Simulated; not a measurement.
## Geometry relaxation, with input and output: HF

System: HF.
Method: RKS PBE0-D4/def2-TZVP.

Figures and captions count atoms from 1; the log counts them from 0 in places.

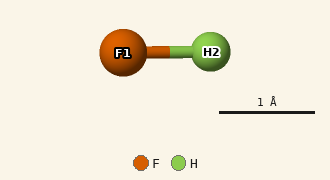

Fig. 1: The input geometry (ball-and-stick view, seen at a tilt; atoms are numbered from 1 in the order of the input). Bond lengths as drawn: F–H 0.94 Å.

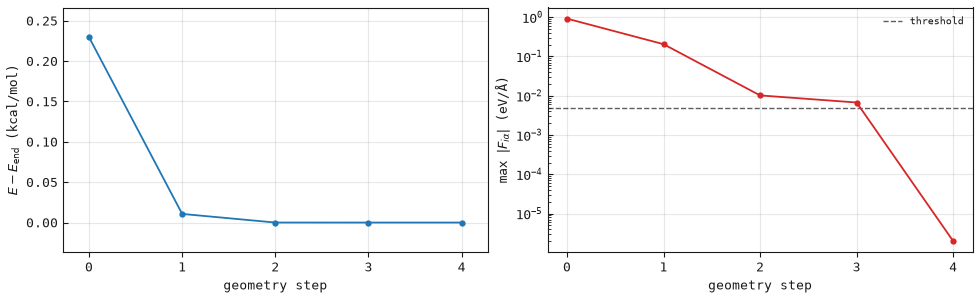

Fig. 2: Progress of the relaxation, step by step (the first geometry is step 0 here and step 1 in the log). The largest moves after the best rigid fit, 0.009 Å, are those of F1 and H2. Largest moves by element: H 0.009 Å, F 0.009 Å. Distances before and after: F1–H2 0.939 → 0.920 Å. The energy falls by 0.23 kcal/mol in 4 geometry steps. Largest force component: 0.92 eV/Å at the start, under 0.0001 eV/Å at the end. (Atoms are counted from 1 in the order of the input.)

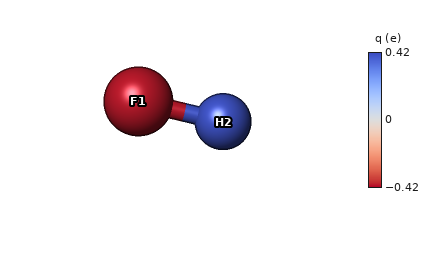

Fig. 3: Mulliken charges, as the colour of each atom (ball-and-stick view, seen at an oblique angle; atoms are numbered from 1 in the order of the input). By element: F −0.40 and H +0.40 e.

The input and output of the run follow.

## Input
```yaml
crystal:
  periodic: [false, false, false]
  atoms:
    - {symbol: F, position_ang: [2.059851, -1.092258, 1.177616]}
    - {symbol: H, position_ang: [1.897733, -0.270990, 0.753163]}
basis:
  gaussian: {orbitals: def2-TZVP}
hamiltonian: {xc: pbe0, dispersion: d4}
relax: {f_tol: 0.005, max_steps: 200}
```

Launch command:
```bash
dft run in.yaml --threads 4 --pin off --events-out ev --progress --plain --max-ram 9574MiB
```

## What the program printed
```
Functional definition: PBE0
  name "PBE0"
  cite "Adamo & Barone, J. Chem. Phys. 110, 6158 (1999) doi:10.1063/1.478522"
  cite "Perdew, Burke & Ernzerhof, Phys. Rev. Lett. 77, 3865 (1996) doi:10.1103/PhysRevLett.77.3865"
  parent pbe
  parameter a = 0.25
  parameter kappa = 0.804
  parameter beta = 0.06672455060314922
  exchange = (1 - a)*pbe_x(kappa = kappa, mu = beta*pi^2/3) + a*exact_x
  correlation = pbe_c(beta = beta)
200 factors; their error is unknown
mean field evaluation 1: about -2730.4098 eV, gradient 3.1e1 eV
mean field evaluation 2: about -2729.0819 eV, gradient 4.6e1 eV
mean field evaluation 4: about -2731.7791 eV, gradient 1.3e-1 eV
mean field evaluation 8: about -2731.7917 eV, gradient 1.1e-2 eV
mean field -2731.79173302 eV, -100.3914945136 hartree, gradient 6.9e-6 eV, S^2 0.000000; 0 other end points of the search recorded, 0 dependent functions left out
the calculation of the forces begins
reference -2731.79174173 eV, -100.3914948335 hartree; 5, 5 occupied and 32, 32 virtual orbitals, 200 factors
relax step   1: F+E_penalty+E_count = -2731.79325238 eV  Δ(F+E_penalty+E_count) = +0.000e0 eV  max|allowed force component| = 9.204e-1 eV/Å  Δτ_max = 0.0000 Å  (21 SCF iters, accepted)
these checks for a lower state are left out or cut short: starts, cluster_reference, orbital_swaps, neighbouring_geometries, increment
200 factors; their error is unknown
mean field evaluation 16: about -2731.7885 eV, gradient 2.3e-3 eV
mean field -2731.80123457 eV, -100.3918436891 hartree, gradient 2.4e-5 eV, S^2 0.000000; 0 other end points of the search recorded, 0 dependent functions left out
the calculation of the forces begins
reference -2731.80124307 eV, -100.3918440013 hartree; 5, 5 occupied and 32, 32 virtual orbitals, 200 factors
relax step   2: F+E_penalty+E_count = -2731.80274915 eV  Δ(F+E_penalty+E_count) = -9.497e-3 eV  max|allowed force component| = 2.057e-1 eV/Å  Δτ_max = 0.0073 Å  (25 SCF iters, accepted)
these checks for a lower state are left out or cut short: starts, cluster_reference, orbital_swaps, neighbouring_geometries, increment
200 factors; their error is unknown
mean field -2731.80169891 eV, -100.3918607532 hartree, gradient 2.5e-5 eV, S^2 0.000000; 0 other end points of the search recorded, 0 dependent functions left out
the calculation of the forces begins
reference -2731.80170734 eV, -100.3918610631 hartree; 5, 5 occupied and 32, 32 virtual orbitals, 200 factors
relax step   3: F+E_penalty+E_count = -2731.80321214 eV  Δ(F+E_penalty+E_count) = -4.630e-4 eV  max|allowed force component| = 1.022e-2 eV/Å  Δτ_max = 0.0021 Å  (25 SCF iters, accepted)
these checks for a lower state are left out or cut short: starts, cluster_reference, orbital_swaps, neighbouring_geometries, increment
200 factors; their error is unknown
mean field evaluation 32: about -2731.7890 eV, gradient 2.0e-5 eV
mean field -2731.80169944 eV, -100.3918607726 hartree, gradient 2.5e-5 eV, S^2 0.000000; 0 other end points of the search recorded, 0 dependent functions left out
the calculation of the forces begins
reference -2731.80170788 eV, -100.3918610827 hartree; 5, 5 occupied and 32, 32 virtual orbitals, 200 factors
relax step   4: F+E_penalty+E_count = -2731.80321277 eV  Δ(F+E_penalty+E_count) = -6.333e-7 eV  max|allowed force component| = 6.744e-3 eV/Å  Δτ_max = 0.0002 Å  (25 SCF iters, accepted)
these checks for a lower state are left out or cut short: starts, cluster_reference, orbital_swaps, neighbouring_geometries, increment
200 factors; their error is unknown
mean field -2731.80169997 eV, -100.3918607921 hartree, gradient 2.5e-5 eV, S^2 0.000000; 0 other end points of the search recorded, 0 dependent functions left out
the calculation of the forces begins
reference -2731.80170840 eV, -100.3918611022 hartree; 5, 5 occupied and 32, 32 virtual orbitals, 200 factors
relax step   5: F+E_penalty+E_count = -2731.80321326 eV  Δ(F+E_penalty+E_count) = -4.895e-7 eV  max|allowed force component| = 1.949e-6 eV/Å  Δτ_max = 0.0001 Å  (25 SCF iters, accepted)
200 factors; their error is unknown
mean field evaluation 64: about -2731.8017 eV, gradient 1.7e-4 eV
mean field -2731.80169997 eV, -100.3918607921 hartree, gradient 2.5e-5 eV, S^2 0.000000; 1 other end points of the search recorded, 0 dependent functions left out
the calculation of the forces begins
reference -2731.80170840 eV, -100.3918611022 hartree; 5, 5 occupied and 32, 32 virtual orbitals, 200 factors
Total energy: -2731.80322170 eV, -100.3919167147 hartree
Atom 0 at     2.058251    -1.084154     1.173428 Å, force    -0.000000     0.000002    -0.000001 eV/Å
Atom 1 at     1.899333    -0.279094     0.757351 Å, force     0.000000    -0.000002     0.000001 eV/Å
Dipole moment:    -0.069233     0.350728    -0.181265 e Å
```

## Trajectory as extended XYZ (Å, eV, eV/Å), 5 frames, from step=1 to step=5
```
2
Properties=species:S:1:pos:R:3:forces:R:3 step=1 energy=-2731.79325
F     2.0599   -1.0923    1.1776   -0.1817   0.9204  -0.4757
H     1.8977   -0.2710    0.7532    0.1817  -0.9204   0.4757
2
Properties=species:S:1:pos:R:3:forces:R:3 step=2 energy=-2731.80275
F     2.0586   -1.0859    1.1743   -0.0406   0.2057  -0.1063
H     1.8990   -0.2774    0.7565    0.0406  -0.2057   0.1063
2
Properties=species:S:1:pos:R:3:forces:R:3 step=3 energy=-2731.80321
F     2.0582   -1.0841    1.1734    0.0020  -0.0102   0.0053
H     1.8993   -0.2792    0.7574   -0.0020   0.0102  -0.0053
2
Properties=species:S:1:pos:R:3:forces:R:3 step=4 energy=-2731.80321
F     2.0583   -1.0842    1.1735   -0.0013   0.0067  -0.0035
H     1.8993   -0.2790    0.7573    0.0013  -0.0067   0.0035
2
Properties=species:S:1:pos:R:3:forces:R:3 step=5 energy=-2731.80321
F     2.0583   -1.0842    1.1734    0.0000   0.0000   0.0000
H     1.8993   -0.2791    0.7574    0.0000   0.0000   0.0000
```

## Summary

| quantity | value |
| --- | --- |
| outcome | converged |
| total energy | −2731.8032 eV |
| mean-field energy | −2731.8017 eV |
| dispersion energy | −0.0015 eV |
| SCF solution under orbital rotations | stable |
| largest force (length of the vector) at the end | under 0.001 eV/Å |
| dipole moment | 1.93 D |
| hardware | 4 threads of Arm Neoverse V1, 23 GiB of memory available, shared host |
| wall time | 0.65 s (CPU time 1.7 s) |
| peak memory | 0.44 GiB |
